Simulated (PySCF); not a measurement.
# N2O (nitrous oxide): PBE0/cc-pVTZ

What is the vertical ionisation energy of N2O (nitrous oxide) at PBE0/cc-pVTZ? The job is set up through a Python script.

Program for the calculation: PySCF 2.14.0.

1 further run of the same task is left out (set aside as unsound or not needed).

**The experiment to reproduce.**

From NIST CCCBDB, for the gas: dipole moment 0.17 D.

The results are compared with them further down.

## Step 1: Starting point

N2O: 3 atoms, total charge 0, spin state singlet. As SMILES, `N#[N+][O-]`. The coordinates come from a PBE0-D4/def2-TZVP relaxation.

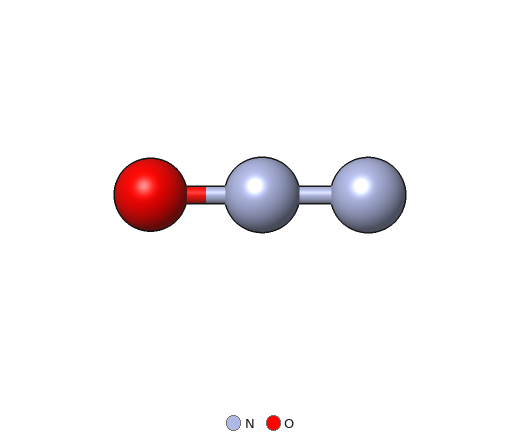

Viewed from a chosen angle; nitrogen light blue, oxygen red.

## Step 2: A single-point energy at PBE0/cc-pVTZ

Input file job.py:

```python
from pyscf import gto, dft

molecule = gto.M(
    atom=[
    ('N', (-0.511700, 1.001300, -0.167900)),
    ('N', (-0.008400, 0.016500, -0.002800)),
    ('O', (0.520100, -1.017800, 0.170700)),
],
    max_memory=1860,
    charge=0,
    basis='cc-pvtz',
    verbose=4,
    spin=0,
)

mf = dft.RKS(molecule, xc='pbe0')
mf.conv_tol = 1e-10
mf.grids.level = 5
mf.kernel()
if not mf.converged:
    mf = mf.newton().run(mf.mo_coeff, mf.mo_occ)

e_tot = mf.e_tot
print(f'total energy: {e_tot:.8f} hartree')
```

Command:

```
$ OMP_NUM_THREADS=1 python job.py
```

The program printed:

```text
PySCF version 2.14.0

[INPUT] num. atoms = 3
[INPUT] num. electrons = 22
[INPUT] charge = 0
[INPUT] spin (= nelec alpha-beta = 2S) = 0
[INPUT] symmetry False subgroup None
[INPUT] Mole.unit = angstrom
[INPUT] Symbol           X                Y                Z      unit          X                Y                Z       unit  Magmom
[INPUT]  1 N     -0.511700000000   1.001300000000  -0.167900000000 AA   -0.966972857940   1.892182768527  -0.317285016314 Bohr   0.0
[INPUT]  2 N     -0.008400000000   0.016500000000  -0.002800000000 AA   -0.015873699446   0.031180481055  -0.005291233149 Bohr   0.0
[INPUT]  3 O      0.520100000000  -1.017800000000   0.170700000000 AA    0.982846557386  -1.923363249582   0.322576249463 Bohr   0.0

nuclear repulsion = 61.3478617589491
number of shells = 27
number of NR pGTOs = 126
number of NR cGTOs = 90
basis = cc-pvtz
ecp = {}

******** <class 'pyscf.dft.rks.RKS'> ********
method = RKS
initial guess = minao
damping factor = 0
level_shift factor = 0
DIIS = <class 'pyscf.scf.diis.CDIIS'>
diis_start_cycle = 1
diis_space = 8
diis_damp = 0
SCF conv_tol = 1e-10
SCF conv_tol_grad = None
SCF max_cycles = 50
direct_scf = True
direct_scf_tol = 1e-13
XC library pyscf.dft.libxc version 7.0.0
    S. Lehtola, C. Steigemann, M. J.T. Oliveira, and M. A.L. Marques.,  SoftwareX 7, 1–5 (2018)
XC functionals = pbe0
radial grids:
    Treutler-Ahlrichs [JCP 102, 346 (1995); DOI:10.1063/1.469408] (M4) radial grids

becke partition: Becke, JCP 88, 2547 (1988); DOI:10.1063/1.454033
pruning grids: <function nwchem_prune>
grids dens level: 5
symmetrized grids: False
atomic radii adjust function: <function treutler_atomic_radii_adjust>
small_rho_cutoff = 0
Set gradient conv threshold to 1e-05
Initial guess from minao.
tot grids = 127208
init E= -185.173695257747
  HOMO = -0.342614050021814  LUMO = -0.00430011681362601  gap/eV = 9.20599
cycle= 1 E= -184.439711687879  delta_E= 0.734  |g|= 0.744  |ddm|= 1.69
  HOMO = -0.322192672593709  LUMO = -0.0459750843505979  gap/eV = 7.51626
cycle= 2 E= -184.13827515639  delta_E= 0.301  |g|= 1.54  |ddm|= 0.935
  HOMO = -0.366525957422549  LUMO = -0.00531605125140056  gap/eV = 9.82902
cycle= 3 E= -184.509665297922  delta_E= -0.371  |g|= 0.368  |ddm|= 0.717
  HOMO = -0.357835737991851  LUMO = -0.00466609757180858  gap/eV = 9.61024
cycle= 4 E= -184.535403125683  delta_E= -0.0257  |g|= 0.0908  |ddm|= 0.208
  HOMO = -0.357585960230605  LUMO = -0.0025588744290898  gap/eV = 9.66078
cycle= 5 E= -184.536910190841  delta_E= -0.00151  |g|= 0.00694  |ddm|= 0.0373
  HOMO = -0.358382356867129  LUMO = -0.00271988153322424  gap/eV = 9.67807
cycle= 6 E= -184.536917898801  delta_E= -7.71e-06  |g|= 0.00157  |ddm|= 0.0028
  HOMO = -0.358190905553693  LUMO = -0.00244875517467655  gap/eV = 9.68024
cycle= 7 E= -184.536918435256  delta_E= -5.36e-07  |g|= 0.000364  |ddm|= 0.00109
  HOMO = -0.358244387773518  LUMO = -0.00251224201061273  gap/eV = 9.67996
cycle= 8 E= -184.536918457814  delta_E= -2.26e-08  |g|= 0.000128  |ddm|= 0.00016
  HOMO = -0.358236608205268  LUMO = -0.00251019183676353  gap/eV = 9.67981
cycle= 9 E= -184.536918461115  delta_E= -3.3e-09  |g|= 1.39e-05  |ddm|= 6.59e-05
  HOMO = -0.358236463337102  LUMO = -0.00251088331884899  gap/eV = 9.67979
cycle= 10 E= -184.536918461155  delta_E= -4.01e-11  |g|= 1.19e-06  |ddm|= 8.51e-06
  HOMO = -0.3582365922936  LUMO = -0.00251082432106829  gap/eV = 9.67979
Extra cycle  E= -184.536918461153  delta_E= 2.3e-12  |g|= 3.21e-06  |ddm|= 2.31e-06
converged SCF energy = -184.536918461153
total energy: -184.53691846 hartree
```

Wall time 3.9 s (1 thread of AMD EPYC 9B45 (Zen 5), shared host); peak memory 0.43 GiB.

## Step 3: The doublet cation, same level

Input file run.py:

```python
from pyscf import gto, dft

mol = gto.M(
    atom='''
N       -0.511700       1.001300      -0.167900
N       -0.008400       0.016500      -0.002800
O        0.520100      -1.017800       0.170700
''',
    spin=1,
    max_memory=1860,
    charge=1,
    basis='cc-pvtz',
    verbose=4,
)

mf = dft.UKS(mol)
mf.xc = 'pbe0'
mf.grids.level = 5
mf.conv_tol = 1e-10
mf.kernel()
if not mf.converged:
    mf = mf.newton().run(mf.mo_coeff, mf.mo_occ)

etot = mf.e_tot
print('E(%s) = %.9f' % ('PBE0', etot))
```

Command:

```
$ OMP_NUM_THREADS=1 python run.py
```

The program printed:

```text
PySCF version 2.14.0

[INPUT] num. atoms = 3
[INPUT] num. electrons = 21
[INPUT] charge = 1
[INPUT] spin (= nelec alpha-beta = 2S) = 1
[INPUT] symmetry False subgroup None
[INPUT] Mole.unit = angstrom
[INPUT] Symbol           X                Y                Z      unit          X                Y                Z       unit  Magmom
[INPUT]  1 N     -0.511700000000   1.001300000000  -0.167900000000 AA   -0.966972857940   1.892182768527  -0.317285016314 Bohr   0.0
[INPUT]  2 N     -0.008400000000   0.016500000000  -0.002800000000 AA   -0.015873699446   0.031180481055  -0.005291233149 Bohr   0.0
[INPUT]  3 O      0.520100000000  -1.017800000000   0.170700000000 AA    0.982846557386  -1.923363249582   0.322576249463 Bohr   0.0

nuclear repulsion = 61.3478617589491
number of shells = 27
number of NR pGTOs = 126
number of NR cGTOs = 90
basis = cc-pvtz
ecp = {}

******** <class 'pyscf.dft.uks.UKS'> ********
method = UKS
initial guess = minao
damping factor = 0
level_shift factor = 0
DIIS = <class 'pyscf.scf.diis.CDIIS'>
diis_start_cycle = 1
diis_space = 8
diis_damp = 0
SCF conv_tol = 1e-10
SCF conv_tol_grad = None
SCF max_cycles = 50
direct_scf = True
direct_scf_tol = 1e-13
number electrons alpha = 11  beta = 10
XC library pyscf.dft.libxc version 7.0.0
    S. Lehtola, C. Steigemann, M. J.T. Oliveira, and M. A.L. Marques.,  SoftwareX 7, 1–5 (2018)
XC functionals = pbe0
radial grids:
    Treutler-Ahlrichs [JCP 102, 346 (1995); DOI:10.1063/1.469408] (M4) radial grids

becke partition: Becke, JCP 88, 2547 (1988); DOI:10.1063/1.454033
pruning grids: <function nwchem_prune>
grids dens level: 5
symmetrized grids: False
atomic radii adjust function: <function treutler_atomic_radii_adjust>
small_rho_cutoff = 0
Set gradient conv threshold to 1e-05
tot grids = 127208
init E= -185.173695257747
[... the frontier-level lines of each cycle are left out ...]


cycle= 1 E= -183.926678569162  delta_E= 1.25  |g|= 0.549  |ddm|= 1.21
cycle= 2 E= -183.711090907677  delta_E= 0.216  |g|= 1.01  |ddm|= 0.63
cycle= 3 E= -184.044798581891  delta_E= -0.334  |g|= 0.227  |ddm|= 0.413
cycle= 4 E= -184.055566643513  delta_E= -0.0108  |g|= 0.154  |ddm|= 0.153
cycle= 5 E= -184.065166834295  delta_E= -0.0096  |g|= 0.0365  |ddm|= 0.0806
cycle= 6 E= -184.06591486575  delta_E= -0.000748  |g|= 0.00923  |ddm|= 0.0215
cycle= 7 E= -184.066029100857  delta_E= -0.000114  |g|= 0.00181  |ddm|= 0.0137
cycle= 8 E= -184.066032184492  delta_E= -3.08e-06  |g|= 0.000348  |ddm|= 0.00193
cycle= 9 E= -184.06603232569  delta_E= -1.41e-07  |g|= 0.000136  |ddm|= 0.000408
cycle= 10 E= -184.066032354721  delta_E= -2.9e-08  |g|= 5.3e-05  |ddm|= 0.000202
cycle= 11 E= -184.066032360791  delta_E= -6.07e-09  |g|= 2.32e-05  |ddm|= 0.0001
cycle= 12 E= -184.066032362313  delta_E= -1.52e-09  |g|= 9.12e-06  |ddm|= 6.28e-05
cycle= 13 E= -184.066032362486  delta_E= -1.73e-10  |g|= 2.79e-06  |ddm|= 2.06e-05
cycle= 14 E= -184.066032362506  delta_E= -2.04e-11  |g|= 1.44e-06  |ddm|= 7.22e-06
Extra cycle  E= -184.066032362507  delta_E= -2.84e-13  |g|= 1.95e-06  |ddm|= 1.59e-06
converged SCF energy = -184.066032362507  <S^2> = 0.77364402  2S+1 = 2.0235059
E(PBE0) = -184.066032363
```

Run time: 7.8 s. Hardware: 1 thread of AMD EPYC 9B45 (Zen 5), shared host; peak memory 0.44 GiB.

## Step 4: Outcome

Level: PBE0/cc-pVTZ.

```
                                          quantity          value
                         singlet N2O: total energy  -184.53692 Eh
                        singlet N2O: dipole moment         0.00 D
                          singlet N2O: HOMO energy       -9.75 eV
                          singlet N2O: LUMO energy       -0.07 eV
                        singlet N2O: HOMO–LUMO gap        9.68 eV
                      doublet cation: total energy  -184.06603 Eh
doublet cation: HOMO energy (highest over α and β)      -19.52 eV
 doublet cation: LUMO energy (lowest over α and β)      -15.85 eV
                              doublet cation: ⟨S²⟩          0.774
vertical ionisation energy (to the doublet cation)      12.813 eV
```

What this shows: Removing an electron at fixed nuclei costs 12.81 eV (1236 kJ/mol). −ε(HOMO) before ionisation, 9.75 eV, is 3.07 eV below this ionisation energy. Mulliken charges (singlet N2O) run from -0.19 on O3 to +0.34 on N2; they depend strongly on the basis. At PBE0/cc-pVTZ: The measured dipole moment is 0.17 D (NIST CCCBDB); the computed value is 0.17 D (99 %) too low.
